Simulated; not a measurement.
# Counting the atoms in a cell of CuSiO₃

CuSiO₃, orthorhombic, space group Pmma (No. 51), with a = 8.706 Å, b = 2.835 Å and c = 4.805 Å. Cell and atoms were relaxed with PBEsol.

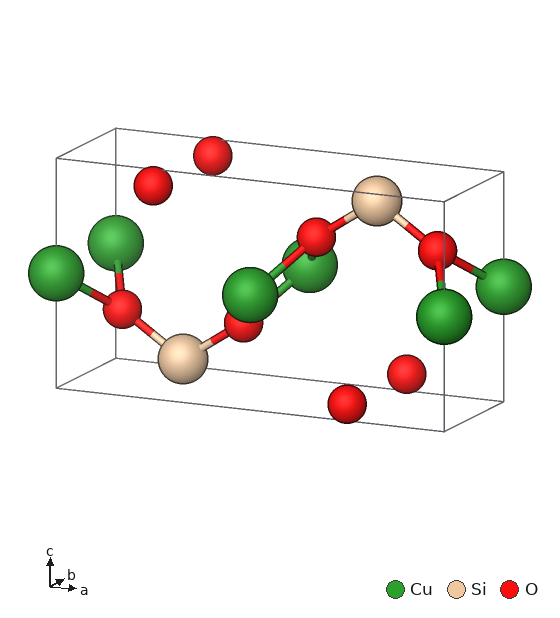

The picture shows more atoms than one cell owns: a corner is shared by eight cells, an edge by four and a face by two. That gives:

```
element       place  drawn  share of each  atoms
     Cu  on an edge      4            1/4      1
     Cu   on a face      2            1/2      1
     Si      inside      2              1      2
      O   on a face      4            1/2      2
      O      inside      4              1      4
```

So the cell holds 2 Cu, 2 Si and 6 O, which is two formula units of CuSiO₃.

Its volume is 118.63 Å³ and the atoms in it weigh 279.26 u, so the density is 279.26 × 1.6605 / 118.63 = 3.91 g/cm³.

Cost of the run (cell relaxation, PBEsol, spin-polarised, CuSiO3, 10 atoms, k-mesh 4×12×8, cutoff 420 eV): 15 s of wall time on 1 × NVIDIA GB200 (shared by up to 2 runs) with 16 threads of Arm Neoverse V2, shared host.
